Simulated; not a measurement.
Single-point calculation of VRu

- system: VRu (P4/mmm, 2 atoms in the cell)
- method: DFT, PBEsol, dispersion d3bj, plane waves, PAW, spin-polarised

The structure derives from an entry of the Crystallography Open Database. Figures and captions count atoms from 1; the log counts them from 0 in places.

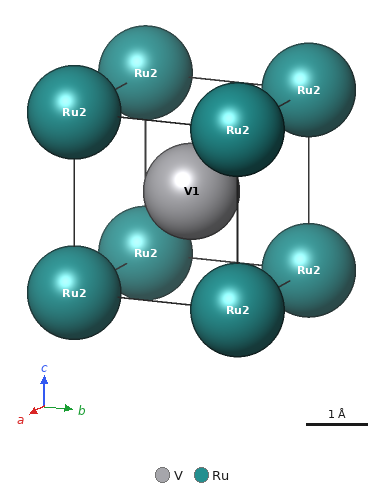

**Figure 1.** The structure (spheres-only view of the cell of the calculation, seen slightly off an axis; atoms are numbered from 1 in the order of the input).

### The input
```yaml
crystal:
  lattice:
    - [2.9599983965, 0.0, 0.0]
    - [0.0, 2.9599983965, 0.0]
    - [0.0, 0.0, 3.089998326]
  atoms:
    - { symbol: V, position: [0.5, 0.5, 0.5], spin: 1.0 }
    - { symbol: Ru, position: [0.0, 0.0, 0.0] }
basis:
  ecutwfc: 420
  ecutrho_ratio: 4
  precision: f64
kpoints:
  mp_grid: { grid: [12, 12, 12] }
hamiltonian:
  xc: pbesol
  pseudopotentials: { kind: paw, source: dft }
  dispersion: d3bj
scf:
  occupations: { method: gaussian, width: 0.05 }
  eigensolver: { kind: davidson }
output:
  forces: true
  stress: true
  write_density: true
  write_potential: true
  elf: true
  volumetric_format: npy
magnetization:
  spin_polarized: true
```

Run on 4 threads of Intel Xeon @ 2.50GHz (Skylake/Cascade Lake), 96 GiB of memory available, shared host.

Command:
```bash
dft run input.yaml --threads 4 --pin off --max-ram 9216MiB --backend cpu --events-out ev --progress --plain --runs-dir out
```

### The program's output
```
Warning: basis.ecutwfc = 420 eV is below the records' recommended 840 eV, and the density's cutoff is lower with it unless basis.ecutrho_ratio is high enough to keep the records' density cutoff: compare with a run at a higher cutoff
Warning: basis.ecutrho_ratio = 4 (ecutrho = 1680 eV) is below the records' recommended 3960 eV
Engine: dft, x86_64-unknown-linux-gnu
Pseudopotentials: kind: paw
Pseudopotential: V, paw, valence charge 13, recommended cutoff 840 eV (normal), V.paw
Pseudopotential: Ru, paw, valence charge 16, recommended cutoff 660 eV (normal), Ru.paw
Functional definition: PBEsol
  exchange = pbesol_x
  correlation = pbesol_c
Crystal: 2 atoms, lattice volume = 27.073 Å³
Basis set: ecut = 420 eV, 511 PW (Γ), exchange–correlation on 40×40×48 points (8 copies of the dense FFT grid, shifted against one another)
Bands: 19, of which v1, the nominal top of the filled ones, is band 15 counted from 1 (14 counted from 0)
Symmetry: 16 space group operations
Space group: P4/mmm (ITA 123), of the structure as read, at distance tolerance 3.0e-5 Å
Magnetic group: BNS 123.339 (UNI 999), of the structure as read, at distance tolerance 3.0e-5 Å
k-points: 196 of 1728
Non-local potential: V, projectors of the file, l = 0: 2, l = 1: 2, l = 2: 2, l = 3: 1
Non-local potential: Ru, projectors of the file, l = 0: 3, l = 1: 2, l = 2: 2, l = 3: 2
PAW form: soft (Blöchl's): semilocal exchange-correlation on the pseudo side does not see the compensation charge
PAW frozen core: V, regenerated for the run's functional, and the local potential with it (the file was generated under x = pbe(κ = 0.804, μ = 0.2195149727645171), c = pbe(β = 0.06672455060314922))
PAW frozen core: Ru, regenerated for the run's functional, and the local potential with it (the file was generated under x = pbe(κ = 0.804, μ = 0.2195149727645171), c = pbe(β = 0.06672455060314922))
PAW one-centre angular grid: V, 590 points (default); XC on 64 Gauss nodes
PAW one-centre angular grid: Ru, 590 points (default); XC on 64 Gauss nodes
Initial density: superposition of atomic densities (chi_scale 0.1, normalization cell)
Starting moments: Σ|m| = 1 μB on 1 of 2 sites
Initial wavefunctions: pseudopotential atomic-orbital guess
Functional: x = pbesol(κ = 0.804, μ = 0.12345679012345678), c = pbesol(β = 0.046)
iter 1 solved again at ethr=1.97e-2 eV; its pass at ethr=1.00e-1 eV (dr2=5.71e0 eV) is discarded
SCF iter   1: F=—  HF=-8702.017014 eV  |F-HF|=—  |Δ(HF+E_count)|=         —  Δρ=9.05e-2 (↑9.05e-2 ↓6.87e-2)  dr2=5.71e0  dr2_m=1.60e-1  M=0.476 μB ∫|m|=0.590 μB  β_m=0.30  ethr=1.97e-2  ⟨swp⟩=2.0  Hψ=34475  notcnv=0
Mixer restart at iter 1: flushing history
preconditioner: auto → none  [metal: Δε(μ)=0.003 eV  Ē_g=4.935 eV  σ=0.050 eV  W_gap=0.03  n_scr=6 (ndim 8)  ℏωp=25.7 eV  f_vac=0.000  D(μ)=2.41/eV (n_scr^D=26)  sad-step TF]
SCF iter   2: F=—  HF=-8701.180951 eV  |F-HF|=—  |Δ(HF+E_count)|=   8.36e-1  Δρ=5.88e-2 (↑5.88e-2 ↓4.44e-2)  dr2=2.32e0  dr2_m=8.41e-2  M=0.463 μB ∫|m|=0.561 μB  β_m=0.56  ethr=1.97e-2  ⟨swp⟩=2.0  Hψ=14896  notcnv=0
iter 3 solved again at ethr=2.15e-4 eV; its pass at ethr=8.00e-3 eV (dr2=6.24e-2 eV) is discarded
SCF iter   3: F=—  HF=-8700.334636 eV  |F-HF|=—  |Δ(HF+E_count)|=   8.46e-1  Δρ=1.26e-2 (↑1.26e-2 ↓1.01e-2)  dr2=6.32e-2  dr2_m=1.11e-2  M=0.379 μB ∫|m|=0.439 μB  β_m=0.78  ethr=2.15e-4  ⟨swp⟩=2.2  Hψ=33979  notcnv=0  defer=14
SCF iter   4: F=—  HF=-8700.507085 eV  |F-HF|=—  |Δ(HF+E_count)|=   1.72e-1  Δρ=1.53e-2 (↑1.27e-2 ↓1.53e-2)  dr2=2.72e-1  dr2_m=9.66e-4  M=0.336 μB ∫|m|=0.395 μB  β_m=0.54  ethr=2.15e-4  ⟨swp⟩=4.2  Hψ=23320  notcnv=0  defer=13  recentre
SCF iter   5: F=—  HF=-8700.501412 eV  |F-HF|=—  |Δ(HF+E_count)|=   5.67e-3  Δρ=6.18e-3 (↑6.18e-3 ↓2.54e-3)  dr2=7.92e-3  dr2_m=3.54e-3  M=0.312 μB ∫|m|=0.357 μB  β_m=0.65  ethr=2.15e-4  ⟨swp⟩=4.1  Hψ=21614  notcnv=0  defer=16
SCF iter   6: F=—  HF=-8700.500431 eV  |F-HF|=—  |Δ(HF+E_count)|=   9.81e-4  Δρ=2.67e-3 (↑2.56e-3 ↓2.67e-3)  dr2=6.25e-4  dr2_m=1.53e-3  M=0.280 μB ∫|m|=0.318 μB  β_m=0.83  ethr=2.73e-5  ⟨swp⟩=3.5  Hψ=19460  notcnv=0  defer=1
SCF iter   7: F=—  HF=-8700.500152 eV  |F-HF|=—  |Δ(HF+E_count)|=   2.79e-4  Δρ=1.89e-3 (↑1.21e-3 ↓1.89e-3)  dr2=1.59e-3  dr2_m=3.81e-4  M=0.202 μB ∫|m|=0.226 μB  β_m=0.91  ethr=2.15e-6  ⟨swp⟩=4.2  Hψ=19627  notcnv=0
SCF iter   8: F=—  HF=-8700.501273 eV  |F-HF|=—  |Δ(HF+E_count)|=   1.12e-3  Δρ=1.17e-3 (↑8.54e-4 ↓1.17e-3)  dr2=3.18e-4  dr2_m=2.16e-4  M=0.115 μB ∫|m|=0.129 μB  β_m=0.96  ethr=2.15e-6  ⟨swp⟩=3.9  Hψ=16837  notcnv=0  defer=2
SCF iter   9: F=—  HF=-8700.501505 eV  |F-HF|=—  |Δ(HF+E_count)|=   2.32e-4  Δρ=4.37e-4 (↑3.54e-4 ↓4.37e-4)  dr2=2.86e-5  dr2_m=2.90e-5  M=0.016 μB ∫|m|=0.017 μB  β_m=0.98  ethr=1.10e-6  ⟨swp⟩=4.3  Hψ=19152  notcnv=0
SCF iter  10: F=—  HF=-8700.501528 eV  |F-HF|=—  |Δ(HF+E_count)|=   2.30e-5  Δρ=3.66e-4 (↑1.98e-4 ↓3.66e-4)  dr2=4.78e-5  dr2_m=1.34e-5  M=-0.020 μB ∫|m|=0.023 μB  β_m=0.98  ethr=9.87e-8  ⟨swp⟩=4.5  Hψ=21069  notcnv=0  defer=1
SCF iter  11: F=—  HF=-8700.501532 eV  |F-HF|=—  |Δ(HF+E_count)|=   4.04e-6  Δρ=1.52e-4 (↑1.52e-4 ↓1.23e-4)  dr2=1.46e-6  dr2_m=3.92e-6  M=0.011 μB ∫|m|=0.012 μB  β_m=0.88  ethr=9.87e-8  ⟨swp⟩=4.4  Hψ=18601  notcnv=0
SCF iter  12: F=—  HF=-8700.501534 eV  |F-HF|=—  |Δ(HF+E_count)|=   1.90e-6  Δρ=3.50e-5 (↑2.48e-5 ↓3.50e-5)  dr2=6.40e-7  dr2_m=1.24e-7  M=0.002 μB ∫|m|=0.002 μB  β_m=0.86  ethr=5.02e-9  ⟨swp⟩=4.5  Hψ=19739  notcnv=0
SCF iter  13: F=—  HF=-8700.501534 eV  |F-HF|=—  |Δ(HF+E_count)|=   8.57e-8  Δρ=1.02e-5 (↑2.26e-6 ↓1.02e-5)  dr2=3.97e-8  dr2_m=6.45e-9  M=-0.001 μB ∫|m|=0.001 μB  β_m=0.83  ethr=2.21e-9  ⟨swp⟩=3.8  Hψ=16741  notcnv=0
SCF iter  14: F=—  HF=-8700.501534 eV  |F-HF|=—  |Δ(HF+E_count)|=   7.13e-9  Δρ=1.20e-6 (↑1.20e-6 ↓1.15e-6)  dr2=1.03e-10  dr2_m=2.89e-10  M=-0.000 μB ∫|m|=0.000 μB  β_m=0.89  ethr=1.37e-10  ⟨swp⟩=3.4  Hψ=15022  notcnv=0
SCF iter  15: F=-8700.501534 eV  HF=-8700.501534 eV  |F-HF|=6.37e-11  |Δ(HF+E_count)|=  4.46e-10  Δρ=5.26e-7 (↑5.26e-7 ↓3.63e-7)  dr2=9.41e-11  dr2_m=1.88e-11  M=-0.000 μB ∫|m|=0.000 μB  ethr=1.00e-12  ⟨swp⟩=4.5  Hψ=21096  notcnv=0
SCF 1 converged in 15 iterations: F = -8700.501534 eV  dr2 = 9.41e-11
  Residual-converged pass: ⟨swp⟩=4.1  Hψ=20803  notcnv=0  max |occ|·‖R‖ = 1.0e-8 eV (tolerance 1.0e-8 eV)  dr2=9.32e-11  dr2_m=1.91e-11  dr2_onsite=6.70e-12  max |Δocc| = 4.6e-8
  greatest PAW one-centre occupation: 1.022 electrons in one spin orbital (limit 2), on the Ru atom at site 1 (counted from 0), in its partial waves of l = 0
```

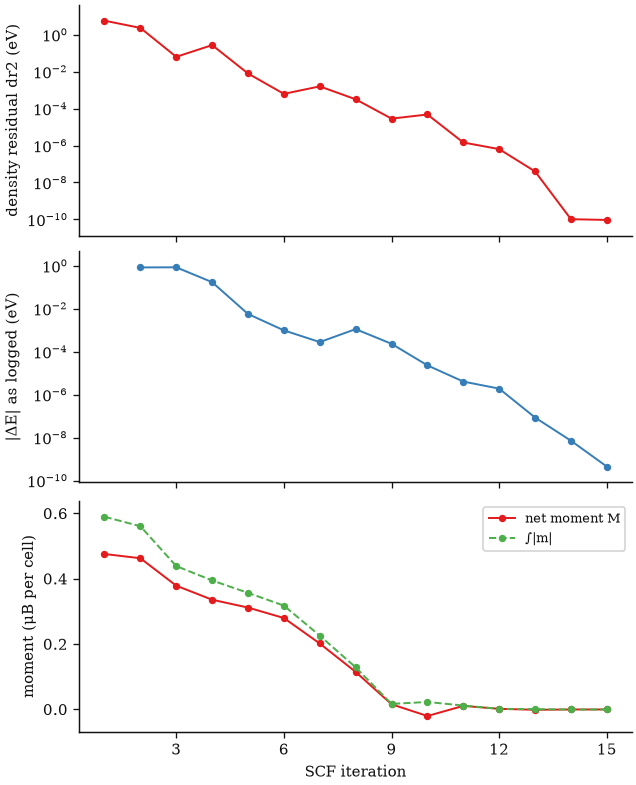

**Figure 2.** Convergence of the self-consistent field: density residual dr2, size of the energy change and magnetic moment against the SCF iteration. The residual falls unevenly and jumps up by a factor of two or more 2 times on the way down. The net moment goes from 0.5 to 0.0 μB per cell, and ∫|m| falls to zero.

```
the search or the solves at the SCF's close seem to have found levels that the self-consistency loop had missed (the run counts 1). By its estimate they hold under 1e-12 electrons; where the run keeps them, the occupations were computed again with them
WARN: the starting moments were not kept: the SCF closed with an absolute magnetisation of 2.8e-5 μB, where they sum to 1 μB in size (1 site). That is at most 0.1 of that sum. Measured as dr2_m measures the in/out step, that magnetisation stands 3.9e-10 eV from none, at or under the dr2_threshold of 1.0e-7 eV: it is no larger than a step whose dr2_m would equal this threshold. The system may hold no moment; this SCF shows only that its start led to no more than that. To try another start: raise the starting moments (crystal.atoms[].spin, magnetization.per_species, magnetization.initial_magnetization, or on a non-collinear deck that types none of these the spinor_matrix: blocks that start its atoms; where the total moment is fixed, keep their sum and leave initial_magnetization as it is; typed ones take the place of any that the run laid by itself, positive ones on a crystal's lanthanoids without a Hubbard term where scf.initial_density.shell_occupations: [] is typed) or, if the notice of its spin-set hold's release reads "site moments contracting" or "site moments show no strong build", lengthen the hold (scf.mixing.spin_hold: { on: { confirm: 4 } }). Each may lead to a state that holds a moment. A second SCF, from the converged charge density, with the starting moments and any scf.initial_density.shell_occupations laid on it anew, would have followed, and was not run: the deck does not ask for one (magnetization.retry_lost_moments is false, the default). To let it run, set magnetization.retry_lost_moments: true and run the deck again, where that key's refused combinations let it; where memory then withholds it, that run's warning says so.
SCF converged after 15 iterations
Magnetization: -0.0000 μB (14.5000 up, 14.5000 down)
Absolute magnetization: 0.0000 μB (∫|ρ↑−ρ↓|, with the PAW one-centre terms)
Spin contamination: 0.0000 ħ² per cell (⟨S²⟩ above its minimum at these occupations)
Per-site moments (μB) at R_I (Å): [(-2.1034329356219278e-5, 1.0731199723020513), (4.178360514912716e-6, 1.0731199723020513)]
Free energy (F): -8700.501534 eV
Harris-Foulkes:  -8700.501534 eV  (|F-HF|=6.37e-11)
Internal energy: -8700.497630 eV  (E = F + TS)
E sigma→0 (E₀):  -8700.499582 eV
Entropy (-TS):   -0.003904 eV (-1.952 meV/atom)
Fermi energy:    20.639576 eV
--- Per-component energies (eV) ---
  E_band       = -217.309770
  E_kinetic    = 1440.834844
  E_local      = -3262.149013  (includes V_loc(G=0)·N_el)
  E_nonlocal   = 807.633638
  E_hartree    = 802.935782
  E_xc         = -490.983314
  E_vxc        = -608.225447  (∫ρ·V_xc dr)
  E_paw        = -4306.798001  (= ΣΔE_a)
  E_vpaw       = -201.275841  (= ΣTr[D̂ρ^β])
  E_aug_tail   = 0.000092  (compensation charges beyond the density's cutoff)
  E_ewald      = -3691.133652
  E_disp       = -1.240736  (pairwise vdW)
  E_core_change = 0.402729  (= ΣΔE_core)
  E_smearing   = -0.003904  (= −TS)
  E_closure    = 0.000000  (closes the sum)
  Σ components = -8700.501534   (vs F -8700.501534, Δ=0.00e0)
--- Forces (eV/Å), atoms counted from 1 ---
  atom   1  V      0.00000000    -0.00000000    -0.00000000
  atom   2  Ru    -0.00000000     0.00000000     0.00000000
  max |Σ_I F_I| component: 9.62e-29 eV/Å
--- Stress (GPa, compression-positive) ---
       -9.150351      -0.000000       0.000000
       -0.000000      -9.150351      -0.000000
        0.000000      -0.000000     -10.385969
  P = ⅓ Tr σ = -9.5622 GPa (-95.622 kbar)
--- Band table (eV; the first three rows and the last of 392) ---
  k-point 0 ↑: bands = ["-52.8490", "-44.6896", "-22.7963", "-22.7192", "-22.7192", "-18.3364", "-18.3178", "-18.3178", "12.5180", "14.9615", "15.0000", "18.5110", "18.5110", "18.8294", "21.2481", "21.5436", "22.9199", "22.9199", "22.9552"]
  k-point 1 ↑: bands = ["-52.8493", "-44.6913", "-22.8066", "-22.7168", "-22.7168", "-18.3678", "-18.3237", "-18.3237", "12.6550", "15.0091", "15.0872", "18.4336", "18.4336", "18.8673", "21.1020", "21.6375", "22.7186", "22.7186", "22.8823"]
  k-point 2 ↑: bands = ["-52.8485", "-44.6925", "-22.8259", "-22.7122", "-22.7122", "-18.4008", "-18.3415", "-18.3415", "13.0539", "15.2876", "15.3086", "18.3604", "18.3604", "18.9905", "20.6576", "21.6959", "22.2078", "22.2078", "22.6802"]
  k-point 195 ↓: bands = ["-52.8057", "-44.6558", "-22.8823", "-22.8823", "-22.8718", "-18.5279", "-18.5279", "-18.4877", "16.2692", "16.4378", "16.4378", "18.3398", "18.5135", "18.5135", "20.7682", "21.0911", "22.1893", "22.3271", "30.0040"]
```

### File rho_z.tsv
```
# z_ang	rho[e/angstrom^3]	rho_spin[e/angstrom^3]
# format = dft-planar-average/11
# lattice	2.959998397	0.000000000	0.000000000
# lattice	0.000000000	2.959998397	0.000000000
# lattice	0.000000000	0.000000000	3.089998326
# sites	2
# site	23	1.479999198	1.479999198	1.544999163
# site	44	0.000000000	0.000000000	0.000000000
0.000000	1.580120e0	6.522512e-7
0.128750	1.561850e0	6.175221e-7
0.257500	1.461655e0	5.339102e-7
0.386250	1.229888e0	4.029475e-7
0.515000	9.235185e-1	1.733846e-7
0.643750	6.638424e-1	-1.576899e-7
0.772500	5.272092e-1	-5.416585e-7
0.901250	5.342044e-1	-9.877775e-7
1.029999	6.976926e-1	-1.591855e-6
1.158749	9.882176e-1	-2.264422e-6
1.287499	1.280135e0	-2.443535e-6
1.416249	1.448995e0	-1.888746e-6
1.544999	1.493450e0	-1.469077e-6
1.673749	1.448995e0	-1.888746e-6
1.802499	1.280135e0	-2.443535e-6
1.931249	9.882176e-1	-2.264422e-6
2.059999	6.976926e-1	-1.591855e-6
2.188749	5.342044e-1	-9.877775e-7
2.317499	5.272092e-1	-5.416585e-7
2.446249	6.638424e-1	-1.576899e-7
2.574999	9.235185e-1	1.733846e-7
2.703749	1.229888e0	4.029475e-7
2.832498	1.461655e0	5.339102e-7
2.961248	1.561850e0	6.175221e-7
```

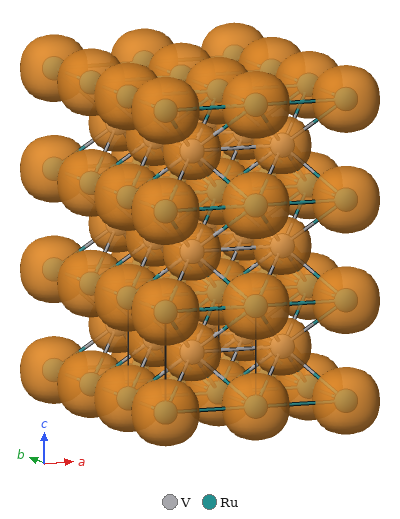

**Figure 3.** Isosurface of the valence electron density at 0.6 e/Å³ (orange), seen slightly off an axis. Sticks mark near contacts. The outline is the cell set on symmetry axes. At this value the density breaks into separate islands; it holds about 75 % of the electrons treated as valence (semicore included). It is pinched off along the V–Ru (2.60 Å), V–V (2.96 Å) and Ru–Ru (2.96 Å) contacts. On the grid the lowest density along these lines, outside the cores, is 0.37 e/Å³ (V–Ru, 2.60 Å), 0.22 e/Å³ (V–V, 2.96 Å) and 0.3 e/Å³ (Ru–Ru, 2.96 Å). Core electrons are frozen (PAW), so the fields are smoothed inside the atomic spheres.

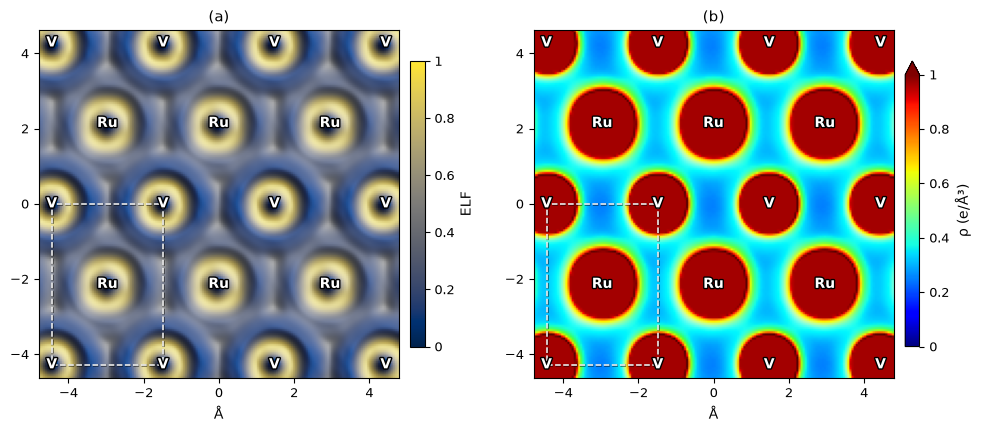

**Figure 4.** (a) ELF; (b) valence charge density (pseudo) on the (101̄) plane of the conventional cell. Atoms in the plane: V and Ru. V–Ru (2.60 Å): ρ at the midpoint is about 0.39 e/Å³; the ELF is about 0.25 at the midpoint; no shared electron pair. V–V (2.96 Å): ρ at the midpoint is about 0.22 e/Å³; the ELF is about 0.35 at the midpoint (no localised pair between them). Ru–Ru (2.96 Å): ρ is about 0.3 e/Å³ halfway; the ELF is about 0.35 at the midpoint; no localised pair between them. Away from the nuclei the density in this plane falls to 0.22 e/Å³ at its lowest. The strong features right at V and Ru lie inside the PAW spheres (semicore, d or f shells) and say nothing about bonding.

### Key numbers

```tsv
quantity	value
outcome	converged
space group (tolerance 0.01 Å)	P4/mmm (123)
electrons treated	29
free energy	−8700.5015 eV
Fermi energy	20.640 eV
net moment of the cell	0.00 μB
integrated absolute moment	0.00 μB
pressure	−9.56 GPa
largest force (length of the vector)	under 0.001 eV/Å
wall time	9.4 s (CPU time 33 s)
peak memory	0.42 GiB
```

Settings chosen away from the usual ones: hamiltonian.pseudopotentials = {"kind": "paw", "source": "dft"}, hamiltonian.dispersion = "d3bj", scf.eigensolver.kind = "davidson", basis.precision = "f64". The program warns: the cutoff is below the recommended one; some starting moments were not kept.
